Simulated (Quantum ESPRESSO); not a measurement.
# Band structure of PbS

Galena (PbS) (space group Fm3̄m, No. 225), a = 5.931 Å. The bands below were taken from a PBE calculation by Quantum ESPRESSO (a plane-wave cutoff of 1034 eV). Dots are the computed points. Zero is the top of the valence band.

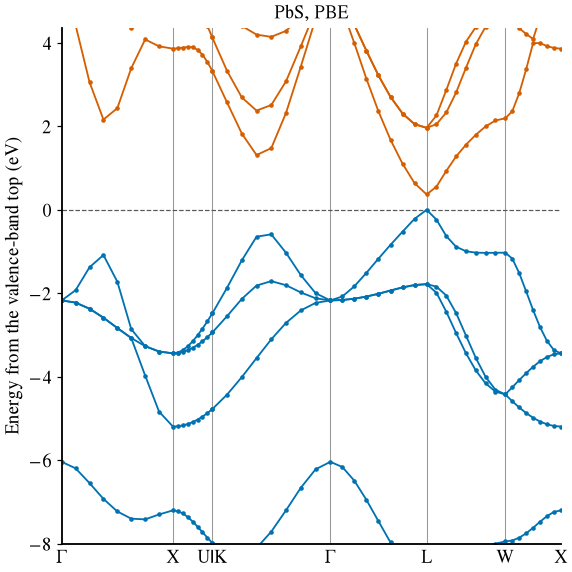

**Where on the path does the valence band peak?** At L.

**Where does the lowest empty state lie?** At L.

**Is the gap on this path direct, and how large is it?** Direct, 0.37 eV.

No spin–orbit coupling is included, which for Pb changes the bands noticeably.

Measured cost of this study's runs, whether or not they are used above (Quantum ESPRESSO's pw.x, PBE, PbS, 2 atoms, cutoff 76 Ry), all on 4 MPI ranks of Arm Neoverse V1, shared host:

| run | k-mesh | wall time |
| --- | --- | --- |
| SCF | 6×6×6 | 7.4 s |
| bands at fixed density | – | 6.6 s |

Each time is that of one step. Some steps read the files of earlier runs, which need not all be listed here.

[This study's Quantum ESPRESSO runs used version 7.5.]
